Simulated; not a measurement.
# Angle-resolved view of the (100) face of bcc Rb (6-atom slab), part 2 of 2

Aim: the bands that angle-resolved photoemission would see on the (100) face of bcc Rb (6-atom slab), and the vacuum level.

DFT, PBEsol, plane-wave PAW, default files, scalar-relativistic.

So far, work function, upper face (eV): step 2 (relaxation) 2.14.

**3. Bands by layer**

This is the main run. States are solved along the surface zone's path and weighed by where they lie along the normal, since photoemission sees the top layers.

input.yaml

```yaml
crystal:
  lattice:
    - [5.605, 0.0, 0.0]
    - [0.0, 5.605, 0.0]
    - [0.0, 0.0, 30.0125]
  atoms:
    - { symbol: Rb, position: [1.0, 1.0, 0.733444398] }
    - { symbol: Rb, position: [0.5, 0.5, 0.640066639] }
    - { symbol: Rb, position: [1.0, 1.0, 0.54668888] }
    - { symbol: Rb, position: [0.5, 0.5, 0.45331112] }
    - { symbol: Rb, position: [1.0, 1.0, 0.359933361] }
    - { symbol: Rb, position: [0.5, 0.5, 0.266555602] }
kpoints:
  mp_grid: { grid: [8, 8, 1] }
scf:
  occupations: { method: fermi_dirac, width: 0.05 }
  n_extra_bands: 28
hamiltonian:
  xc: pbesol
  pseudopotentials: { kind: paw }
output:
  forces: true
  write_potential: true
  volumetric_format: []
  efg: { contact_densities: true }
  dos:
    projected: true
    de: 0.05
    e_range: [-30, 12]
    method: { smearing: { sigma: 0.15, scheme: gaussian } }
  eigenstates:
    kpoints:
      - [0.5, 0.5, 0.0]
      - [0.475, 0.475, 0.0]
      - [0.45, 0.45, 0.0]
      - [0.425, 0.425, 0.0]
      - [0.4, 0.4, 0.0]
      - [0.375, 0.375, 0.0]
      # [... 40 more points ...]
      - [0.5, 0.42857143, 0.0]
      - [0.5, 0.46428571, 0.0]
    e_range: [-8.0, 4.0]
    unfold:
      supercell_matrix: [[1, 0, 0], [0, 1, 0], [0, 0, 1]]
      layers:
        axis: 3
        edges: [0.133278, 0.313244, 0.453311, 0.546689, 0.686756, 0.866722]
```

Command:

```bash
> dft run input.yaml --threads 4 --pin off --max-ram 10240MiB --backend cpu --events-out ev --progress --plain --runs-dir out
```

Numbers of over 12 decimals in the logs are rounded to 6 here.

What it wrote:

```text
[...]
Rb: output.efg is read without spin–orbit coupling, which moves field gradients at and beside such atoms by some per cent and up to a factor of two; PAW files take it under magnetization.noncollinear and magnetization.spin_orbit
[...]
Crystal: 6 atoms, lattice volume = 942.873 Å³
Basis set: ecut = 420 eV, 18449 PW (Γ), exchange–correlation on 80×80×432 points (8 copies of the dense FFT grid, shifted against one another)
Bands: 55, of which v1, the nominal top of the filled ones, is band 27 counted from 1 (26 counted from 0)
Symmetry: 16 space group operations
[...]
k-points: 15 of 64
[...]
SCF iter   1: F=—  HF=-19301.581657 eV  |F-HF|=—  |Δ(HF+E_count)|=         —  Δρ=7.16e-4  dr2=1.98e-1  ethr=1.77e-3  ⟨swp⟩=10.8  Hψ=5138  notcnv=0  defer=114
[...]
SCF iter   6: F=-19301.572461 eV  HF=-19301.572461 eV  |F-HF|=2.68e-8  |Δ(HF+E_count)|=   7.18e-8  Δρ=2.22e-6  dr2=9.11e-8  ethr=1.85e-10  ⟨swp⟩=23.2  Hψ=8406  notcnv=0
SCF 1 converged in 6 iterations: F = -19301.572461 eV  dr2 = 9.11e-8
[...]
NSCF: frozen V_eff on 48 k-points
[...]
SCF converged after 6 iterations
Free energy (F): -19301.572461 eV
[...]
Internal energy: -19301.526097 eV  (E = F + TS)
E sigma→0 (E₀):  -19301.549279 eV
Entropy (-TS):   -0.046364 eV (-7.727 meV/atom)
Fermi energy:    0.233149 eV
[...]
--- Forces (eV/Å), atoms counted from 1 ---
  atom   1  Rb     0.00000000     0.00000000     0.00482425
  atom   2  Rb     0.00000000     0.00000000    -0.00986741
  atom   3  Rb    -0.00000000     0.00000000     0.01036475
  atom   4  Rb    -0.00000000     0.00000000    -0.01036475
  atom   5  Rb     0.00000000     0.00000000     0.00986741
  atom   6  Rb     0.00000000     0.00000000    -0.00482425
  max |Σ_I F_I| component: 2.02e-28 eV/Å
--- PAW observables at the nuclei: V_zz in 10²¹ V/m², potentials from the cell's mean, atoms counted from 1 ---
  atom   1  Rb V_zz =    +0.963161   η = 0.0000   by run symmetry: allowed
            electrostatic potential = -5296.443194 V   contact ρ = 361354.009622 e/Å³
  atom   2  Rb V_zz =    -0.107053   η = 0.0000   by run symmetry: allowed
            electrostatic potential = -5296.783593 V   contact ρ = 361353.898571 e/Å³
  atom   3  Rb V_zz =    -0.135014   η = 0.0000   by run symmetry: allowed
            electrostatic potential = -5296.756261 V   contact ρ = 361354.227474 e/Å³
  atom   4  Rb V_zz =    -0.135014   η = 0.0000   by run symmetry: allowed
            electrostatic potential = -5296.756261 V   contact ρ = 361354.227474 e/Å³
  atom   5  Rb V_zz =    -0.107053   η = 0.0000   by run symmetry: allowed
            electrostatic potential = -5296.783593 V   contact ρ = 361353.898571 e/Å³
  atom   6  Rb V_zz =    +0.963161   η = 0.0000   by run symmetry: allowed
            electrostatic potential = -5296.443194 V   contact ρ = 361354.009622 e/Å³
--- Band table (eV; the first three rows and the last of 15) ---
  k-point 0: bands = [... 23 lower, -12.6697, -1.6906, -1.3458, -0.8120, -0.1493, 0.5163, 1.1040, 1.5409, ... 24 higher]
  k-point 1: bands = [... 23 lower, -12.6717, -1.5966, -1.2558, -0.7283, -0.0729, 0.5859, 1.1637, 1.4414, ... 24 higher]
  k-point 2: bands = [... 23 lower, -12.6705, -1.3211, -0.9923, -0.4848, 0.1447, 0.7789, 0.9908, 1.2433, ... 24 higher]
  k-point 14: bands = [... 23 lower, -12.6732, 0.5674, 0.5674, 0.9348, 0.9348, 1.0562, 1.0562, 1.1930, ... 24 higher]
```

Run time: 51 s. Hardware: 4 threads of Intel Xeon at 2.70GHz, shared host; peak memory 2.3 GiB.

Numbers from this step:

```
free energy                                    : -19301.5725 eV
energy at zero smearing                        : -19301.5493 eV
smearing term TS                               : 0.04636 eV
Fermi energy                                   : 0.2331 eV
zero of energy                                 : Fermi level
share of occupied states in no projected shell : 0.0036 of the occupied states in the window
DOS at the Fermi level                         : 5.502 states/eV/cell
work function, upper face                      : 2.156 eV
work function, lower face                      : 2.156 eV
```

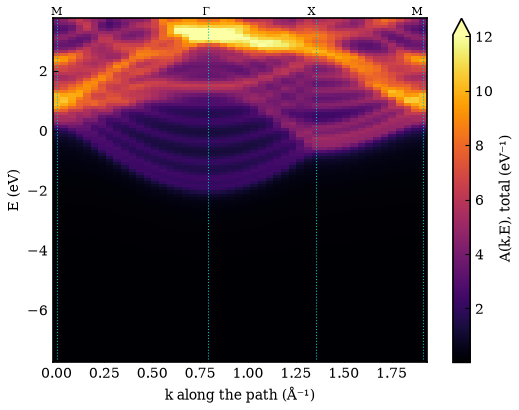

A(k,E), total over k along the path and E. Zero: Fermi level.

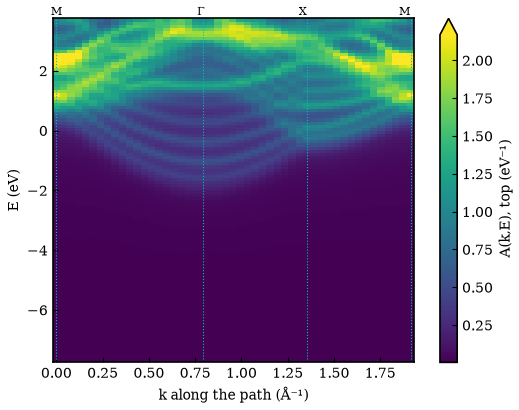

A(k,E), top over k along the path and E. Zero: Fermi level.

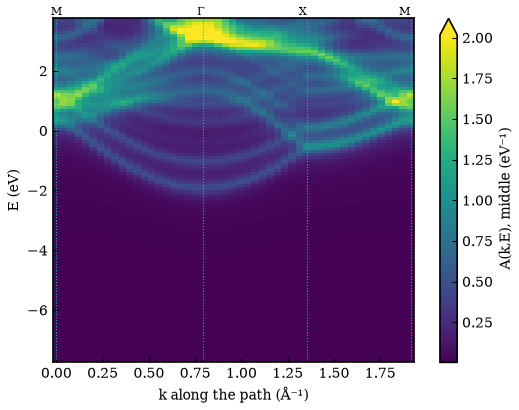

A(k,E), middle over k along the path and E. Zero: Fermi level.

Peaks of A(k,E) at the labelled points: for each region the eleven nearest the zero at most, each over 6 % of that point's highest, and the highest may be left out; weight and spread sum the levels within three half widths or 0.3 eV, so near peaks share levels. Peaks of the spectral function, the first 40 of 63 rows:

```tsv
point	weight on	E (eV)	A (1/eV)	weight near the peak	rms spread of levels (eV)
M	total	0.9	10.21	12	0.3
M	total	1.16	10.29	12	0.291
M	total	1.54	6.525	10	0.37
M	total	2.36	9.86	8	0.184
M	total	3.1	4.601	6	0.468
M	total	3.66	3.955	4	0.282
M	top	1.18	2.17	2.137	0.284
M	top	1.56	1.439	1.914	0.343
M	top	2.34	3.151	2.46	0.166
M	top	3.08	1.002	1.381	0.487
M	middle	0.36	1.145	1.309	0.243
M	middle	0.84	1.635	2.19	0.34
M	middle	1.18	1.827	1.78	0.237
M	middle	2.02	0.918	0.88	0.314
M	middle	2.48	0.716	0.752	0.237
M	middle	3.1	0.673	0.774	0.428
Γ	total	-1.9	2.216	2	0.172
Γ	total	-1.6	2.348	3	0.361
Γ	total	-1.04	2.159	2	0.267
Γ	total	-0.38	2.141	1	0
Γ	total	0.28	2.294	2	0.294
Γ	total	0.9	2.84	3	0.24
Γ	total	1.5	6.099	5	0.237
Γ	total	2.02	3.712	5	0.34
Γ	total	3.2	15.84	16	0.273
Γ	top	-1.58	0.416	0.527	0.327
Γ	top	-1.04	0.533	0.462	0.263
Γ	top	-0.38	0.524	0.261	0
Γ	top	0.28	0.474	0.364	0.288
Γ	top	0.9	0.455	0.469	0.252
Γ	top	1.52	1.255	1.037	0.233
Γ	top	2	0.769	1.106	0.308
Γ	top	2.66	0.838	1.152	0.299
Γ	top	3.24	1.905	1.771	0.219
Γ	middle	-1.92	0.479	0.293	0.083
Γ	middle	-1.04	0.432	0.253	0.137
Γ	middle	-0.38	0.191	0.064	0
Γ	middle	0.3	0.327	0.329	0.292
Γ	middle	0.9	0.467	0.486	0.219
Γ	middle	1.32	0.673	0.576	0.247
```

The DOS has structure finer than the step of the table below, so its rows give means over 2 eV, whole bins alone (the curve runs from -30.0 to 3.73 eV). Peaks (eV: height): total -28.9: 28.7, -13.0: 82.9, 2.8: 17.9; Rb 4p -13.0: 82.6; Rb 5s 0.3: 5.98; Rb 5p* 1.9: 13.1, 2.8: 17.4; Rb 4s -28.9: 28.5.

* holds the states left over by the projection beside any projected weight of its own. Table of DOS by E, zero at the Fermi level; means over each step; values in states/eV/cell:

```tsv
E (eV)	total	Rb 4p	Rb 5s	Rb 5p*	Rb 4s
-28	3.77	0	0.0165	0	3.76
-26	0	0	0	0	0
-24	0	0	0	0	0
-22	0	0	0	0	0
-20	0	0	0	0	0
-18	0	0	0	0	0
-16	0	0	0	0	0
-14	9.68	9.66	0.0239	0	0
-12	8.32	8.30	0.0223	0	0
-10	0	0	0	0	0
-8	0	0	0	0	0
-6	0	0	0	0	0
-4	0	0	0	0	0
-2	0.889	0	0.875	0.0141	0
0	5.80	0	4.09	1.71	0
2	13.6	0	0.633	13.0	0
```

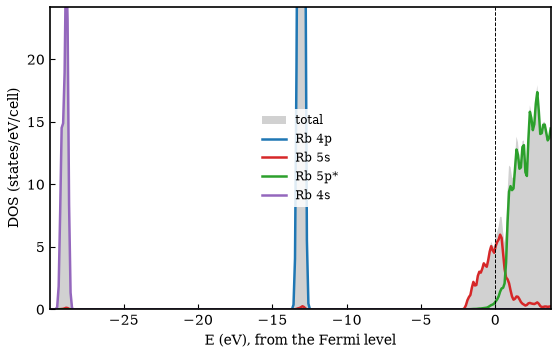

DOS, plotted against E. The peaks of deep states run off the scale.

This run's widths, added to any smearing of the DOS itself: Gaussian 0.1 eV, Lorentzian 0.05 eV plus 0.08 an eV of depth. The intensity by binding energy, zero at the Fermi level; values in % of the maximum within 13 eV:

```tsv
binding energy (eV)	21.2 eV	150 eV	1486.7 eV	8047.8 eV	9251.7 eV
0.0	55.5	1.76	1.10	2.51	2.77
2.5	1.18	0.399	0.363	0.467	0.487
5.0	0.122	0.599	0.566	0.652	0.668
7.5	0.0456	1.18	1.14	1.24	1.26
10.0	0.0238	3.65	3.59	3.72	3.74
12.5	-	57.1	59.2	59.5	59.5
15.0	-	9.09	8.43	8.59	8.63
17.5	-	2.05	1.88	2.24	2.31
20.0	-	1.22	1.05	1.64	1.75
22.5	-	1.34	1.06	2.20	2.40
25.0	-	2.63	1.97	4.87	5.40
27.5	-	11.7	8.68	22.9	25.5
```

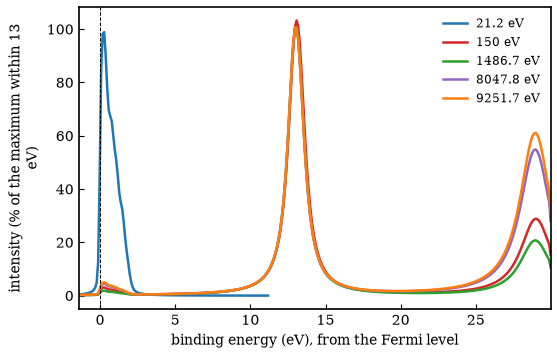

Intensity against binding energy.

Maxima picked by a test of local sharpness, so broad peaks and shoulders can be missing; peaks within 0.45 eV of a curve's cut are left out. Valence peaks, by row:

```tsv
photon energy (eV)	binding energy (eV)	height (% of the maximum within 13 eV)	main shell	its share (%)
21.2	0.25	100	Rb 5s	85.32
150	29	28.86	Rb 4s	99.51
150	13.1	103.3	Rb 4p	99.82
1487	28.95	20.74	Rb 4s	99.35
1487	13.05	101.3	Rb 4p	99.87
8048	28.95	54.89	Rb 4s	99.74
8048	13	101.1	Rb 4p	99.65
8048	0.25	4.574	Rb 5s	92.48
9252	28.95	61.13	Rb 4s	99.77
9252	13	101.1	Rb 4p	99.61
9252	0.25	5.066	Rb 5s	93
```

The planar mean, electrostatic potential oscillates, so the rows of the table below give means over windows of 2.78 Å about each position, cut where the curve ends. Its maxima inside the range that stand out by 2 % of the span (Å: eV): 9.4: 0.965, 12.2: 0.953, 15.0: 0.945, 17.8: 0.953, 20.6: 0.965. Its minima: 8.1: -5.63, 10.8: -5.51, 13.6: -5.56, 16.4: -5.56, 19.2: -5.51, 22.0: -5.63.

From the Fermi level. The planar mean, electrostatic potential by z; means over each step:

```tsv
z (Å)	planar mean, electrostatic potential (eV)
1.39	2.16
4.17	2.11
6.95	-0.716
9.73	-1.47
12.51	-1.47
15.29	-1.47
18.07	-1.46
20.85	-1.50
23.63	0.747
26.41	2.14
29.19	2.16
```

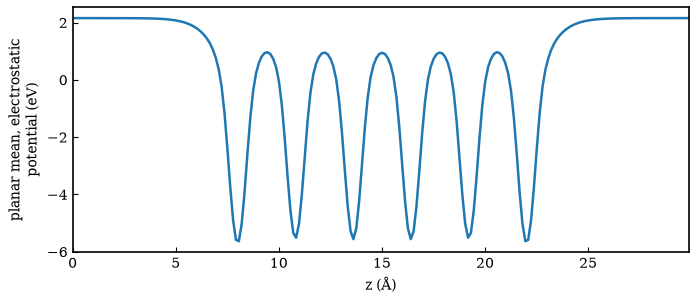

Planar mean, electrostatic potential against z.

Table of broadened DOS, unweighted empty DOS by E, zero at the Fermi level; read off at these points:

```tsv
E (eV)	broadened DOS, unweighted empty DOS (states/eV/cell)
-0.93	6.7e-5
-0.62	0.0123
-0.33	0.408
-0.03	2.86
0.28	5.98
0.57	7.03
0.88	9.27
1.27	11.7
1.57	12.6
1.88	12.7
2.17	13.5
2.48	15.3
2.77	16.0
3.08	15.2
```

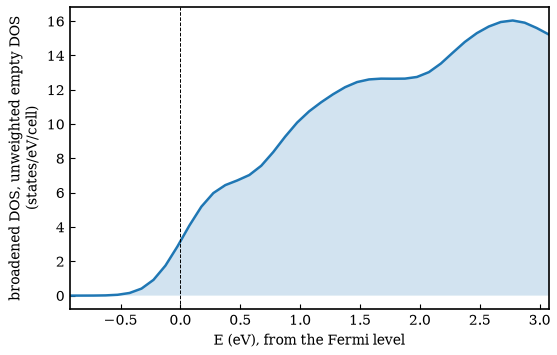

Broadened DOS, unweighted empty DOS, plotted against E.

Recipe: projected DOS times atomic cross section and asymmetry factor (unpolarised light, 60° from the beam), occupied states only, Fermi edge at 300 K, a Lorentzian width of 0.05 eV growing by 0.08 eV per eV of binding energy, and a resolution of 0.1 eV. Each atom is damped by exp[−depth/(λ cos θ)], θ = 45° from the normal, λ from the universal curve. Curves are cut 10 eV under the photon energy, above any shell that the free atom's threshold puts out of reach, or at the lower edge of the window: 11.2 eV at 21.2 eV, 30 eV at 150 eV, 30 eV at 1486.7 eV, 30 eV at 8047.8 eV and 30 eV at 9251.7 eV. A star in tables and legends marks shells that hold the states left over by the projection (0.4 % of the filled ones), a stand-in for orbitals that the files don't project on. Matrix elements of the solid and inelastic losses aren't modelled, nor non-dipole terms, which matter above 3 keV.

Share of each shell in the spectrum's area (%), by photon energy:

```tsv
shell	21.2 eV	150 eV	1486.7 eV	8047.8 eV	9251.7 eV
Rb 4s	0.0	28.5	22.9	43.9	46.5
Rb 5s	89.8	1.2	0.8	1.6	1.7
Rb 4p	0.0	70.3	76.2	54.5	51.8
Rb 5p*	10.2	0.0	0.0	0.0	0.0
```

Cross sections used, in Mb an electron:

```tsv
shell	21.2 eV	150 eV	1486.7 eV	8047.8 eV	9251.7 eV
Rb 4s	-	0.059	0.0017	5.6e-5	4.1e-5
Rb 5s	0.019	0.0038	9.0e-5	2.9e-6	2.1e-6
Rb 4p	-	0.038	0.0014	1.8e-5	1.2e-5
Rb 5p*	0.049	0.0012	3.9e-5	5.0e-7	3.3e-7
```

Regions along c: top from 20.6 to 26.0 Å, middle from 13.6 to 16.4 Å.

States with weight above 0.08 nearest the zero at M of the zone, within the window kept, -1.9 to 3.8 eV (levels that the program groups as degenerate share a row):

```tsv
E (eV)	weight, total	weight, top	weight, middle
0.33	2.00	0.11	0.54
0.70	2.00	0.34	0.10
0.82	2.00	0.09	0.60
0.96	2.00	0.28	0.07
1.18	2.00	0.59	0.37
1.21	2.00	0.41	0.51
1.59	2.00	0.42	0.13
2.01	2.00	0.49	0.40
2.33	2.00	0.70	0.06
2.35	2.00	0.76	0.03
```

States with weight above 0.08 nearest the zero at Γ of the zone, within the window kept, -1.9 to 3.8 eV (levels that the program groups as degenerate share a row):

```tsv
E (eV)	weight, total	weight, top	weight, middle
-1.92	1.00	0.07	0.28
-1.58	1.00	0.19	0.02
-1.04	1.00	0.27	0.23
-0.38	1.00	0.26	0.06
0.28	1.00	0.22	0.14
0.87	1.00	0.15	0.18
1.31	1.00	0.06	0.28
1.43	1.00	0.26	0.03
1.54	1.00	0.27	0.07
1.57	1.00	0.19	0.02
```

States with weight above 0.08 nearest the zero at X of the zone, within the window kept, -1.9 to 3.8 eV (levels that the program groups as degenerate share a row):

```tsv
E (eV)	weight, total	weight, top	weight, middle
-0.54	2.00	0.12	0.56
-0.27	2.00	0.36	0.05
0.12	2.00	0.48	0.44
0.83	2.00	0.60	0.13
1.32	2.00	0.42	0.32
1.82	2.00	0.41	0.27
2.31	2.00	0.58	0.16
2.64	2.00	0.42	0.20
2.64	2.00	0.10	0.53
2.84	2.00	0.23	0.24
```

The largest force component on a free atom is 0.010 eV/Å, so the atoms are at rest for these settings too. At the Fermi level the DOS is 5.50 states/eV a cell, and on the broadened curves Rb 5s holds 89 % of the total there.

**4. What came out**

```json
{
  "work function": "2.16 eV",
  "states held at the top": "2.35 eV at M (38 % on each face)"
}
```

**Reading.** The Fermi level of the (100) face of bcc Rb (6-atom slab) lies 2.16 eV below the vacuum. 1 level of weight over 0.3 between −3.0 and 3.0 eV at the labelled points keeps to the outer layers (over 36 % in the top region, under 6 % in the middle), as surface states do (in so thin a slab a quantum-well level with a node in the middle can look the same); it lies at 2.35 eV (M), an empty state that only inverse or two-photon photoemission would see. At 21.2 eV the valence spectrum has its highest listed peak within 10.8 eV at 0.2 eV (Rb 5s). The shell named is the one with most of the intensity, cross sections included, not always the one with most states there. In the main run, from 1486.7 eV towards hard X-rays the Rb 4s share grows by 24 points, as its cross section falls more slowly with photon energy than those of the shells it gains on. Small or evenly spaced maxima in the DOS and spectra can be ripples of the k-mesh or the slab's few quantum-well levels.

[Logs are printed without paths, hosts, clocks, repeated set-up lines and the standing remarks that a program may print on its own settings, such as how far it seeks lower states.]

[Hosts, paths, dates, database ids (printed as entryN), source tags and the programs' standing remarks are cut or masked in the printed files.]

[Maps of the electrostatic potential energy from the program leave out the sawtooth potential of an applied field or a dipole correction, so their vacuum need not be flat; work functions include it.]
